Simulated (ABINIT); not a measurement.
## Run report: NbB2, geometry relaxation (part 1 of 3)

System: NbB2 (P6/mmm, 3 atoms in the cell).
Method: Kohn-Sham DFT of a periodic cell, PBEsol, PseudoDojo NC SR PBEsol v0.4.1 standard, no spin polarisation (ABINIT 10.8.3).

The structure derives from an entry of the Crystallography Open Database.

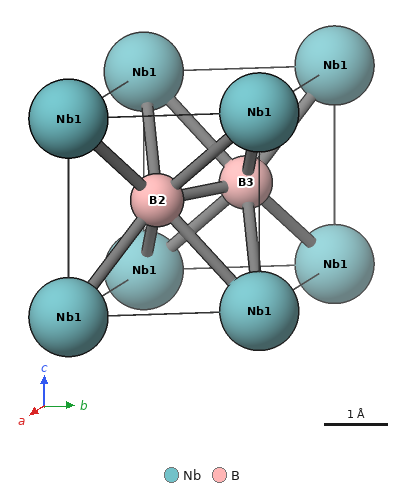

*The structure as given in the input (ball-and-stick view of the cell of the calculation, seen slightly off an axis; atoms are numbered from 1 in the order of the input). An atom can appear more than once, as a periodic image.*

**The input**
```
# Pseudopotentials
pp_dirpath "./"
pseudos "Nb.upf, B.upf"

# Structure
acell 3*1.0 Angstrom
rprim
     3.0860000000     0.0000000000     0.0000000000
    -1.5430000000     2.6725543961     0.0000000000
     0.0000000000     0.0000000000     3.3060000000
ntypat 2
znucl 41 5
natom 3
typat 1 2 2
chkprim 0
chksymtnons 0
tolsym 1.0e-6
xred
            0.0            0.0            0.0
            2/3            1/3            1/2
            1/3            2/3            1/2

# Plane-wave basis
ecut 41.0
ecutsm 0.5

# k points
kptopt 1
ngkpt 8 8 6
nshiftk 1
shiftk 0.0 0.0 0.0

# Exchange and correlation
ixc -116133

# Bands and occupations
nband 14
occopt 3
tsmear 0.05 eV

# SCF cycle
nstep 80
tolvrs 1.0e-12

# Output
iomode 3
prteig 0
prtebands 0
prtwf 0
prtden 0

# Relaxation
ionmov 2
optcell 2
ntime 50
tolmxf 2.0e-5
dilatmx 1.08
```

Machine: 4 threads of Arm Neoverse V2, 24 GiB of memory available, shared host.

Launch command:
```bash
mpirun --bind-to none -np 4 abinit run.abi > log 2>&1
```

**What the program printed**
```
.Version 10.8.3 of ABINIT
 Symmetries : space group P6/m m m (#191); Bravais hP (primitive hexag.)
================================================================================
 Values of the parameters that define the memory need of the present run
     intxc =       0    ionmov =       2      iscf =       7    lmnmax =       6
     lnmax =       6     mgfft =      40  mpssoang =       3    mqgrid =    3001
     natom =       3  nloc_mem =       1    nspden =       1   nspinor =       1
    nsppol =       1      nsym =      24    n1xccc =    2501    ntypat =       2
    occopt =       3   xclevel =       2
       mpw =        2928          nfft =       64000          nkpt =          40
================================================================================
================================================================================

--------------------------------------------------------------------------------
------------- Echo of variables that govern the present computation ------------
--------------------------------------------------------------------------------
 -outvars: echo values of preprocessed input variables --------
            acell      1.8897261259E+00  1.8897261259E+00  1.8897261259E+00 Bohr
              amu      9.29063800E+01  1.08110000E+01
          chkprim           0
      chksymtnons           0
          dilatmx      1.08000000E+00
             ecut      4.10000000E+01 Hartree
           ecutsm      5.00000000E-01 Hartree
           ionmov           2
              ixc     -116133
         kptrlatt        8    0    0      0    8    0      0    0    6
          kptrlen      3.74846074E+01
            natom           3
            nband          14
            ngfft          40      40      40
             nkpt          40
            nstep          80
             nsym          24
            ntime          50
           ntypat           2
           occopt           3
          optcell           2
           prtden           0
        prtebands           0
           prteig           0
            prtwf           0
            rprim      3.0860000000E+00  0.0000000000E+00  0.0000000000E+00
                      -1.5430000000E+00  2.6725543961E+00  0.0000000000E+00
                       0.0000000000E+00  0.0000000000E+00  3.3060000000E+00
          spgroup         191
           tolmxf      2.00000000E-05
           tolsym      1.00000000E-06
           tolvrs      1.00000000E-12
           tsmear      1.83746611E-03 Hartree
            typat      1  2  2
           xangst      0.0000000000E+00  0.0000000000E+00  0.0000000000E+00
                       1.5430000000E+00  8.9085146537E-01  1.6530000000E+00
                      -3.2574975849E-17  1.7817029307E+00  1.6530000000E+00
            xcart      0.0000000000E+00  0.0000000000E+00  0.0000000000E+00
                       2.9158474123E+00  1.6834652884E+00  3.1237172861E+00
                      -6.1557782912E-17  3.3669305768E+00  3.1237172861E+00
             xred      0.0000000000E+00  0.0000000000E+00  0.0000000000E+00
                       6.6666666667E-01  3.3333333333E-01  5.0000000000E-01
                       3.3333333333E-01  6.6666666667E-01  5.0000000000E-01
            znucl       41.00000    5.00000

================================================================================

 chkinp: Checking input parameters for consistency.

================================================================================
== DATASET  1 ==================================================================

--- !DatasetInfo
iteration_state: {dtset: 1, }
dimensions: {natom: 3, nkpt: 40, mband: 14, nsppol: 1, nspinor: 1, nspden: 1, mpw: 2928, }
cutoff_energies: {ecut:  41.0, pawecutdg:  -1.0, }
electrons: {nelect:   1.90000000E+01, charge:   0.00000000E+00, occopt:   3.00000000E+00, tsmear:   1.83746611E-03, }
meta: {optdriver: 0, ionmov: 2, optcell: 2, iscf: 7, paral_kgb: 0, }
...

 Real(R)+Recip(G) space primitive vectors, cartesian coordinates (Bohr,Bohr^-1):
 R(1)=  5.8316948  0.0000000  0.0000000  G(1)=  0.1714767  0.0990021  0.0000000
 R(2)= -2.9158474  5.0503959  0.0000000  G(2)=  0.0000000  0.1980043  0.0000000
 R(3)=  0.0000000  0.0000000  6.2474346  G(3)=  0.0000000  0.0000000  0.1600657
 Unit cell volume ucvol=  1.8400174E+02 bohr^3
 Angles (23,13,12)=  9.00000000E+01  9.00000000E+01  1.20000000E+02 degrees

 getcut: wavevector=  0.0000  0.0000  0.0000  ngfft=  40  40  40
         ecut(hartree)=     47.822   => boxcut(ratio)=   2.05673

--- Pseudopotential description ------------------------------------------------
- pspini: atom type   1  psp file is ./Nb.upf
  41.00000  13.00000  180301                  znucl, zion, pspdat
12 -116133 2 -1 1660                          pspcod,pspxc,lmax,lloc,mmax
     nproj     2     2     2

- pspini: atom type   2  psp file is ./B.upf
   5.00000   3.00000  180301                  znucl, zion, pspdat
12 -116133 1 -1 1534                          pspcod,pspxc,lmax,lloc,mmax
     nproj     2     2     0

   4.19341958E+02                                ecore*ucvol(ha*bohr**3)
--------------------------------------------------------------------------------

================================================================================

=== [ionmov= 2] Broyden-Fletcher-Goldfarb-Shanno method (forces)
================================================================================

--- Iteration: ( 1/50) Internal Cycle: (1/1)
--------------------------------------------------------------------------------

---SELF-CONSISTENT-FIELD CONVERGENCE--------------------------------------------

--- !BeginCycle
iteration_state: {dtset: 1, itime: 1, icycle: 1, }
solver: {iscf: 7, nstep: 80, nline: 4, wfoptalg: 0, }
tolerances: {tolvrs: 1.00E-12, }
...

     iter   Etot(hartree)      deltaE(h)  residm     vres2
 ETOT  1  -67.923166075913    -6.792E+01 1.408E-01 2.502E+03
 ETOT  2  -67.911262941343     1.190E-02 7.252E-02 2.628E+03
 ETOT  3  -68.209654740948    -2.984E-01 3.007E-02 1.204E+01
 ETOT  4  -68.211072186937    -1.417E-03 7.908E-03 1.211E+00
 ETOT  5  -68.211212117060    -1.399E-04 2.802E-03 4.123E-03
 ETOT  6  -68.211212194232    -7.717E-08 2.148E-03 4.744E-03
 ETOT  7  -68.211212742480    -5.482E-07 4.314E-04 4.793E-06
 ETOT  8  -68.211212743181    -7.012E-10 8.944E-04 9.861E-07
 ETOT  9  -68.211212743293    -1.121E-10 3.927E-04 3.871E-10
 ETOT 10  -68.211212743293    -5.542E-13 3.642E-04 1.196E-11
 ETOT 11  -68.211212743295    -1.265E-12 3.641E-04 7.488E-14

 At SCF step   11       vres2   =  7.49E-14 < tolvrs=  1.00E-12 =>converged.

 Cartesian components of stress tensor (hartree/bohr^3)
  sigma(1 1)= -6.24748179E-05  sigma(3 2)=  0.00000000E+00
  sigma(2 2)= -6.24748181E-05  sigma(3 1)=  0.00000000E+00
  sigma(3 3)= -6.23471816E-06  sigma(2 1)=  0.00000000E+00

--- !ResultsGS
iteration_state: {dtset: 1, itime: 1, icycle: 1, }
comment   : Summary of ground state results
lattice_vectors:
- [  5.8316948,   0.0000000,   0.0000000, ]
- [ -2.9158474,   5.0503959,   0.0000000, ]
- [  0.0000000,   0.0000000,   6.2474346, ]
lattice_lengths: [   5.83169,    5.83169,    6.24743, ]
lattice_angles: [ 90.000,  90.000, 120.000, ] # degrees, (23, 13, 12)
lattice_volume:   1.8400174E+02
convergence: {deltae: -1.265E-12, res2:  7.488E-14, residm:  3.641E-04, diffor: null, }
etotal    :  -6.82112127E+01
entropy   :   0.00000000E+00
fermie    :   5.73768229E-01
cartesian_stress_tensor: # hartree/bohr^3
- [ -6.24748179E-05,   0.00000000E+00,   0.00000000E+00, ]
- [  0.00000000E+00,  -6.24748181E-05,   0.00000000E+00, ]
- [  0.00000000E+00,   0.00000000E+00,  -6.23471816E-06, ]
pressure_GPa:   1.2865E+00
xred      :
- [  0.0000E+00,   0.0000E+00,   0.0000E+00, Nb]
- [  6.6667E-01,   3.3333E-01,   5.0000E-01,  B]
- [  3.3333E-01,   6.6667E-01,   5.0000E-01,  B]
cartesian_forces: # hartree/bohr
- [ -0.00000000E+00,  -0.00000000E+00,  -0.00000000E+00, ]
- [ -0.00000000E+00,  -0.00000000E+00,  -0.00000000E+00, ]
- [ -0.00000000E+00,  -0.00000000E+00,  -0.00000000E+00, ]
force_length_stats: {min:   0.00000000E+00, max:   0.00000000E+00, mean:   0.00000000E+00, }
...

 Integrated electronic density in atomic spheres:
 ------------------------------------------------
 Atom  Sphere_radius  Integrated_density
    1        2.00000          9.48397441
    2        2.00000          2.80428678
    3        2.00000          2.80428678

---OUTPUT-----------------------------------------------------------------------

 Cartesian coordinates (xcart) [bohr]
  0.00000000000000E+00  0.00000000000000E+00  0.00000000000000E+00
  2.91584741227571E+00  1.68346528840662E+00  3.12371728612556E+00
 -6.15577829119041E-17  3.36693057681324E+00  3.12371728612556E+00
 Reduced coordinates (xred)
  0.00000000000000E+00  0.00000000000000E+00  0.00000000000000E+00
  6.66666666666667E-01  3.33333333333333E-01  5.00000000000000E-01
  3.33333333333333E-01  6.66666666666667E-01  5.00000000000000E-01
 Cartesian forces (fcart) [Ha/bohr]; max,rms= 0.00000E+00 0.00000E+00 (free atoms)
 -0.00000000000000E+00 -0.00000000000000E+00 -0.00000000000000E+00
 -0.00000000000000E+00 -0.00000000000000E+00 -0.00000000000000E+00
 -0.00000000000000E+00 -0.00000000000000E+00 -0.00000000000000E+00
 Gradient of E wrt nuclear positions in reduced coordinates (gred)
  0.00000000000000E+00 -0.00000000000000E+00  0.00000000000000E+00
  0.00000000000000E+00 -0.00000000000000E+00  0.00000000000000E+00
  0.00000000000000E+00 -0.00000000000000E+00  0.00000000000000E+00
 Scale of Primitive Cell (acell) [bohr]
  1.88972612590778E+00  1.88972612590778E+00  1.88972612590778E+00
 Real space primitive translations (rprimd) [bohr]
  5.83169482455142E+00  0.00000000000000E+00  0.00000000000000E+00
 -2.91584741227571E+00  5.05039586521987E+00  0.00000000000000E+00
  0.00000000000000E+00  0.00000000000000E+00  6.24743457225113E+00
 Unitary Cell Volume (ucvol) [Bohr^3]=  1.84001738511443E+02
 Angles (23,13,12)= [degrees]
  9.00000000000000E+01  9.00000000000000E+01  1.19999999999803E+02
 Lengths [Bohr]
  5.83169482455142E+00  5.83169482458615E+00  6.24743457225113E+00
 Stress tensor in cartesian coordinates (strten) [Ha/bohr^3]
 -6.24748178594623E-05  0.00000000000000E+00  0.00000000000000E+00
  0.00000000000000E+00 -6.24748180551808E-05  0.00000000000000E+00
  0.00000000000000E+00  0.00000000000000E+00 -6.23471816404118E-06
 Total energy (etotal) [Ha]= -6.82112127432948E+01

--- Iteration: ( 2/50) Internal Cycle: (1/1)
--------------------------------------------------------------------------------

---SELF-CONSISTENT-FIELD CONVERGENCE--------------------------------------------

--- !BeginCycle
iteration_state: {dtset: 1, itime: 2, icycle: 1, }
solver: {iscf: 7, nstep: 80, nline: 4, wfoptalg: 0, }
tolerances: {tolvrs: 1.00E-12, }
...

     iter   Etot(hartree)      deltaE(h)  residm     vres2
 ETOT  1  -68.210997685267    -6.821E+01 2.908E-04 2.180E+00
 ETOT  2  -68.210926257706     7.143E-05 2.560E-04 2.825E+00
 ETOT  3  -68.211239198259    -3.129E-04 1.164E-04 4.352E-04
 ETOT  4  -68.211239284889    -8.663E-08 1.627E-04 1.792E-05
 ETOT  5  -68.211239287622    -2.733E-09 7.602E-05 2.385E-07
 ETOT  6  -68.211239287656    -3.341E-11 1.110E-04 3.202E-09
 ETOT  7  -68.211239287654     1.364E-12 5.733E-05 4.842E-11
 ETOT  8  -68.211239287656    -1.194E-12 7.360E-05 1.339E-13

 At SCF step    8       vres2   =  1.34E-13 < tolvrs=  1.00E-12 =>converged.

 Cartesian components of stress tensor (hartree/bohr^3)
  sigma(1 1)= -1.54791982E-05  sigma(3 2)=  0.00000000E+00
  sigma(2 2)= -1.54791984E-05  sigma(3 1)=  0.00000000E+00
  sigma(3 3)=  2.45331794E-05  sigma(2 1)=  0.00000000E+00

--- !ResultsGS
iteration_state: {dtset: 1, itime: 2, icycle: 1, }
comment   : Summary of ground state results
lattice_vectors:
- [  5.8426248,   0.0000000,   0.0000000, ]
- [ -2.9213124,   5.0598615,   0.0000000, ]
- [  0.0000000,   0.0000000,   6.2486031, ]
lattice_lengths: [   5.84262,    5.84262,    6.24860, ]
lattice_angles: [ 90.000,  90.000, 120.000, ] # degrees, (23, 13, 12)
lattice_volume:   1.8472666E+02
convergence: {deltae: -1.194E-12, res2:  1.339E-13, residm:  7.360E-05, diffor: null, }
etotal    :  -6.82112393E+01
entropy   :   0.00000000E+00
fermie    :   5.71308337E-01
cartesian_stress_tensor: # hartree/bohr^3
- [ -1.54791982E-05,   0.00000000E+00,   0.00000000E+00, ]
- [  0.00000000E+00,  -1.54791984E-05,   0.00000000E+00, ]
- [  0.00000000E+00,   0.00000000E+00,   2.45331794E-05, ]
pressure_GPa:   6.3012E-02
xred      :
- [  0.0000E+00,   0.0000E+00,   0.0000E+00, Nb]
- [  6.6667E-01,   3.3333E-01,   5.0000E-01,  B]
- [  3.3333E-01,   6.6667E-01,   5.0000E-01,  B]
cartesian_forces: # hartree/bohr
- [  4.80064842E-31,   2.77165566E-31,  -0.00000000E+00, ]
- [  1.92025937E-30,  -5.54331132E-31,  -0.00000000E+00, ]
- [ -2.40032421E-30,   2.77165566E-31,  -0.00000000E+00, ]
force_length_stats: {min:   5.54331132E-31, max:   2.41627338E-30, mean:   1.65642461E-30, }
...

 Integrated electronic density in atomic spheres:
 ------------------------------------------------
 Atom  Sphere_radius  Integrated_density
    1        2.00000          9.48602026
    2        2.00000          2.78904288
    3        2.00000          2.78904288

---OUTPUT-----------------------------------------------------------------------
```
